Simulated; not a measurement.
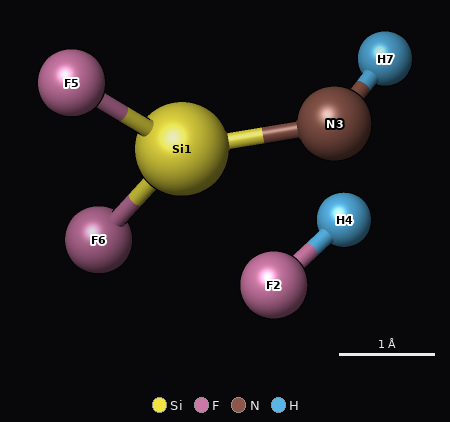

**Figure 1.** The starting structure (ball-and-stick view, seen at a tilt; atoms are numbered from 1 in the order of the input).

**Geometry relaxation, with input and output: SiNH2F3**

The run: geometry relaxation of SiNH2F3. Method and program: RKS PBE0-D4/def2-SVP.

The input holds or restrains some coordinates. Forces given for the steps count only the free coordinates. Figures and captions count atoms from 1; the log counts them from 0 in places.

### Input
```yaml
crystal:
  periodic: [false, false, false]
  atoms:
    - {symbol: Si, position_ang: [-0.688900, -0.074000, 0.070700]}
    - {symbol: F, position_ang: [1.121900, 0.578400, 1.218100]}
    - {symbol: N, position_ang: [0.619800, -0.220200, -0.884600]}
    - {symbol: H, position_ang: [1.362500, 0.249900, 0.169800]}
    - {symbol: F, position_ang: [-1.732200, 1.107100, 0.213300]}
    - {symbol: F, position_ang: [-1.361400, -1.114900, 1.053200]}
    - {symbol: H, position_ang: [0.678300, -0.526200, -1.840700]}
basis:
  gaussian: {orbitals: def2-SVP}
hamiltonian: {xc: pbe0, dispersion: d4}
relax: {f_tol: 0.04, max_steps: 150, escape_saddle: false, constraints: [{distance: [1, 3]}, {distance: [0, 1]}, {distance: [2, 3]}]}
```

Machine: 4 threads of Arm Neoverse V1, 23 GiB of memory available, shared host.

Command:
```bash
dft run in.yaml --threads 4 --pin off --events-out ev --progress --plain --max-ram 9574MiB
```

### Log
```
Functional definition: PBE0
  name "PBE0"
  cite "Adamo & Barone, J. Chem. Phys. 110, 6158 (1999) doi:10.1063/1.478522"
  cite "Perdew, Burke & Ernzerhof, Phys. Rev. Lett. 77, 3865 (1996) doi:10.1103/PhysRevLett.77.3865"
  parent pbe
  parameter a = 0.25
  parameter kappa = 0.804
  parameter beta = 0.06672455060314922
  exchange = (1 - a)*pbe_x(kappa = kappa, mu = beta*pi^2/3) + a*exact_x
  correlation = pbe_c(beta = beta)
854 factors; integrals over basis functions are off by at most 4.8e-4 eV
mean field evaluation 1: about -17522.0044 eV, gradient 6.6e1 eV
mean field evaluation 2: about -17507.6422 eV, gradient 1.0e2 eV
mean field evaluation 4: about -17530.0934 eV, gradient 6.0e0 eV
mean field evaluation 8: about -17530.1615 eV, gradient 1.3e-1 eV
mean field evaluation 16: about -17530.1616 eV, gradient 4.9e-5 eV
mean field -17530.16155136 eV, -644.2215546421 hartree, gradient 4.9e-5 eV, S^2 0.000000; 0 other end points of the search recorded, 0 dependent functions left out
the calculation of the forces begins
reference -17530.16157117 eV, -644.2215553702 hartree; 25, 25 occupied and 59, 59 virtual orbitals, 854 factors
relax step   1: F+E_penalty+E_count = -17530.26713052 eV  Δ(F+E_penalty+E_count) = +0.000e0 eV  max|allowed force component| = 8.789e-1 eV/Å  Δτ_max = 0.0000 Å  (25 SCF iters, accepted)
  distance F 1 - H 3 held at 1.124604 Å   reaction = +6.6538e-2 eV/Å
  distance Si 0 - F 1 held at 2.240792 Å   reaction = +2.0766e0 eV/Å
  distance N 2 - H 3 held at 1.372719 Å   reaction = +1.2259e-2 eV/Å
these checks for a lower state are left out or cut short: starts, cluster_reference, orbital_swaps, neighbouring_geometries, increment
854 factors; integrals over basis functions are off by at most 4.9e-4 eV
mean field -17530.22001007 eV, -644.2237029601 hartree, gradient 1.0e-5 eV, S^2 0.000000; 0 other end points of the search recorded, 0 dependent functions left out
the calculation of the forces begins
reference -17530.22002981 eV, -644.2237036857 hartree; 25, 25 occupied and 59, 59 virtual orbitals, 854 factors
relax step   2: F+E_penalty+E_count = -17530.32535001 eV  Δ(F+E_penalty+E_count) = -5.822e-2 eV  max|allowed force component| = 5.842e-1 eV/Å  Δτ_max = 0.0490 Å  (28 SCF iters, accepted)
  distance F 1 - H 3 held at 1.124604 Å   reaction = +3.2810e-2 eV/Å
  distance Si 0 - F 1 held at 2.240792 Å   reaction = +1.8509e0 eV/Å
  distance N 2 - H 3 held at 1.372719 Å   reaction = +1.2744e-1 eV/Å
these checks for a lower state are left out or cut short: starts, cluster_reference, orbital_swaps, neighbouring_geometries, increment
854 factors; integrals over basis functions are off by at most 4.9e-4 eV
mean field -17530.23878997 eV, -644.2243931089 hartree, gradient 1.0e-5 eV, S^2 0.000000; 0 other end points of the search recorded, 0 dependent functions left out
the calculation of the forces begins
reference -17530.23880968 eV, -644.2243938333 hartree; 25, 25 occupied and 59, 59 virtual orbitals, 854 factors
relax step   3: F+E_penalty+E_count = -17530.34427698 eV  Δ(F+E_penalty+E_count) = -1.893e-2 eV  max|allowed force component| = 3.474e-1 eV/Å  Δτ_max = 0.0254 Å  (30 SCF iters, accepted)
  distance F 1 - H 3 held at 1.124604 Å   reaction = +5.5466e-2 eV/Å
  distance Si 0 - F 1 held at 2.240792 Å   reaction = +1.8472e0 eV/Å
  distance N 2 - H 3 held at 1.372719 Å   reaction = +1.7132e-2 eV/Å
these checks for a lower state are left out or cut short: starts, cluster_reference, orbital_swaps, neighbouring_geometries, increment
854 factors; integrals over basis functions are off by at most 4.6e-4 eV
mean field evaluation 32: about -17530.2419 eV, gradient 1.8e-2 eV
mean field -17530.25316989 eV, -644.2249215610 hartree, gradient 9.4e-6 eV, S^2 0.000000; 0 other end points of the search recorded, 0 dependent functions left out
the calculation of the forces begins
reference -17530.25318965 eV, -644.2249222871 hartree; 25, 25 occupied and 59, 59 virtual orbitals, 854 factors
relax step   4: F+E_penalty+E_count = -17530.35877723 eV  Δ(F+E_penalty+E_count) = -1.450e-2 eV  max|allowed force component| = 4.463e-1 eV/Å  Δτ_max = 0.0405 Å  (29 SCF iters, accepted)
  distance F 1 - H 3 held at 1.124604 Å   reaction = +3.8691e-2 eV/Å
  distance Si 0 - F 1 held at 2.240792 Å   reaction = +1.8833e0 eV/Å
  distance N 2 - H 3 held at 1.372719 Å   reaction = +3.0448e-1 eV/Å
these checks for a lower state are left out or cut short: starts, cluster_reference, orbital_swaps, neighbouring_geometries, increment
854 factors; integrals over basis functions are off by at most 4.7e-4 eV
mean field -17530.25855374 eV, -644.2251194139 hartree, gradient 1.0e-5 eV, S^2 0.000000; 0 other end points of the search recorded, 0 dependent functions left out
the calculation of the forces begins
reference -17530.25857353 eV, -644.2251201412 hartree; 25, 25 occupied and 59, 59 virtual orbitals, 854 factors
relax step   5: F+E_penalty+E_count = -17530.36429146 eV  Δ(F+E_penalty+E_count) = -5.514e-3 eV  max|allowed force component| = 2.870e-2 eV/Å  Δτ_max = 0.0210 Å  (29 SCF iters, accepted)
  distance F 1 - H 3 held at 1.124604 Å   reaction = +9.8567e-4 eV/Å
  distance Si 0 - F 1 held at 2.240792 Å   reaction = +1.8456e0 eV/Å
  distance N 2 - H 3 held at 1.372719 Å   reaction = +1.1731e-1 eV/Å
```

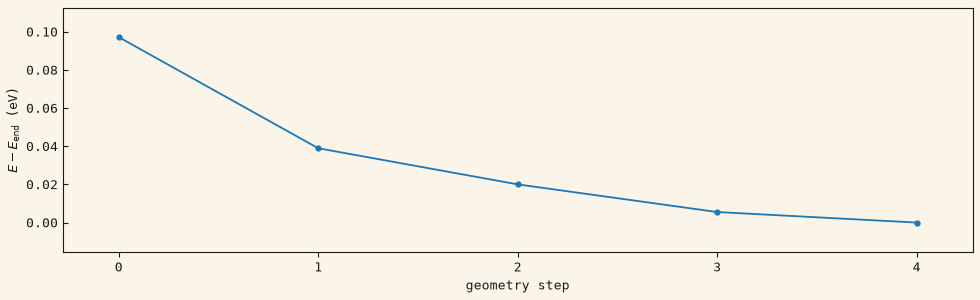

**Figure 2.** Progress of the restrained relaxation, step by step (the first geometry is step 0 here and step 1 in the log).

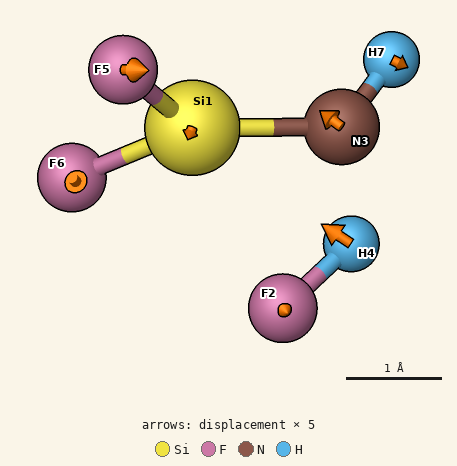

**Figure 3.** The starting structure with the displacements as orange arrows, magnified 5 times (ball-and-stick view, seen at a tilt). The two geometries are laid on each other by the best rigid fit. After 4 geometry steps the energy has fallen by 0.097 eV. The largest force component goes from 0.88 to 0.029 eV/Å. The atom that moves furthest after the best rigid fit is H4 (0.078 Å). Largest moves by element: H 0.078 Å, F 0.072 Å, N 0.063 Å, Si 0.031 Å. Among the contacts that change: Si1–N3 1.627 → 1.600 Å, Si1–F5 1.582 → 1.592 Å. Among the angles that change: Si1–N3–H7 129.2° → 137.6°, F5–Si1–F6 98.9° → 104.2°, N3–Si1–F5 130.6° → 127.7°. (Atoms are counted from 1 in the order of the input.)

```
854 factors; integrals over basis functions are off by at most 4.7e-4 eV
mean field -17530.25855374 eV, -644.2251194139 hartree, gradient 1.0e-5 eV, S^2 0.000000; 1 other end points of the search recorded, 0 dependent functions left out
the calculation of the forces begins
reference -17530.25857353 eV, -644.2251201412 hartree; 25, 25 occupied and 59, 59 virtual orbitals, 854 factors
Total energy: -17530.36431125 eV, -644.2290059307 hartree
Atom 0 at    -0.682699    -0.068758     0.100559 Å, force     1.503835     0.575595     0.917098 eV/Å
Atom 1 at     1.135441     0.601903     1.225607 Å, force    -1.486581    -0.564451    -0.923228 eV/Å
Atom 2 at     0.560795    -0.242276    -0.890540 Å, force     0.079526     0.014206     0.067726 eV/Å
Atom 3 at     1.284437     0.242497     0.170447 Å, force    -0.090675    -0.028016    -0.099481 eV/Å
Atom 4 at    -1.688627     1.161326     0.192636 Å, force    -0.007590    -0.006460     0.009735 eV/Å
Atom 5 at    -1.326934    -1.173023     1.047699 Å, force    -0.005182     0.000600     0.007734 eV/Å
Atom 6 at     0.717587    -0.521569    -1.846608 Å, force     0.006667     0.008525     0.020417 eV/Å
Dipole moment:    -0.189470    -0.192903    -0.499034 e Å
```

### Trajectory as extended XYZ (Å, eV, eV/Å), 5 frames, from step=1 to step=5
```
7
Properties=species:S:1:pos:R:3:forces:R:3 step=1 energy=-17530.26713
Si   -0.6889   -0.0740    0.0707    2.5571   0.6651   0.8746
F     1.1219    0.5784    1.2181   -1.1465  -0.4190  -0.8258
N     0.6198   -0.2202   -0.8846   -0.8027  -0.0446   0.2536
H     1.3625    0.2499    0.1698   -0.6478  -0.0391   0.1708
F    -1.7322    1.1071    0.2133   -0.1577   0.6247  -0.3486
F    -1.3614   -1.1149    1.0532    0.0277  -0.7318   0.1536
H     0.6783   -0.5262   -1.8407    0.1700  -0.0553  -0.2784
7
Properties=species:S:1:pos:R:3:forces:R:3 step=2 energy=-17530.32535
Si   -0.6563   -0.0592    0.1041    1.6020   0.4370   0.6417
F     1.1584    0.6029    1.2397   -1.5563  -0.6022  -1.0389
N     0.6091   -0.2286   -0.8883   -0.5182   0.0647   0.4632
H     1.3201    0.2471    0.1852    0.0025  -0.0166  -0.1393
F    -1.7240    1.1151    0.1848    0.0758   0.3766  -0.1140
F    -1.3605   -1.1451    1.0264    0.1896  -0.3130   0.1314
H     0.6532   -0.5321   -1.8520    0.2046   0.0534   0.0559
7
Properties=species:S:1:pos:R:3:forces:R:3 step=3 energy=-17530.34428
Si   -0.6634   -0.0660    0.0932    1.3505   0.5423   1.0372
F     1.1428    0.6001    1.2399   -1.4963  -0.5935  -1.0875
N     0.6009   -0.2334   -0.8890   -0.3386  -0.0025   0.1619
H     1.3074    0.2507    0.1838    0.0020  -0.0120  -0.0474
F    -1.7076    1.1342    0.1883    0.1250   0.1194  -0.1146
F    -1.3445   -1.1544    1.0374    0.1654  -0.1176  -0.0387
H     0.6644   -0.5311   -1.8538    0.1919   0.0640   0.0891
7
Properties=species:S:1:pos:R:3:forces:R:3 step=4 energy=-17530.35878
Si   -0.6768   -0.0642    0.1040    1.7773   0.4740   0.6159
F     1.1443    0.5971    1.2299   -1.5406  -0.5520  -0.9464
N     0.5748   -0.2371   -0.8937   -0.2869   0.1616   0.6552
H     1.2931    0.2442    0.1725   -0.0482  -0.0558  -0.1531
F    -1.7030    1.1465    0.1888   -0.0106   0.1538  -0.0128
F    -1.3361   -1.1623    1.0445    0.0327  -0.1243   0.0780
H     0.7036   -0.5241   -1.8464    0.0763  -0.0573  -0.2368
7
Properties=species:S:1:pos:R:3:forces:R:3 step=5 energy=-17530.36429
Si   -0.6827   -0.0688    0.1006    1.5038   0.5756   0.9171
F     1.1354    0.6019    1.2256   -1.4866  -0.5645  -0.9232
N     0.5608   -0.2423   -0.8905    0.0795   0.0142   0.0677
H     1.2844    0.2425    0.1704   -0.0907  -0.0280  -0.0995
F    -1.6886    1.1613    0.1926   -0.0076  -0.0065   0.0097
F    -1.3269   -1.1730    1.0477   -0.0052   0.0006   0.0077
H     0.7176   -0.5216   -1.8466    0.0067   0.0085   0.0204
```

### Results in brief

- outcome: converged under the restraints of the input
- total energy: −17530.3643 eV
- mean-field energy: −17530.2586 eV
- dispersion energy: −0.1057 eV
- SCF solution under orbital rotations: stable
- largest force (length of the vector) at the end, held atoms and coordinates included: 1.853 eV/Å
- dipole moment: 2.73 D
- wall time: 7 s (CPU time 21 s)
- peak memory: 0.16 GiB
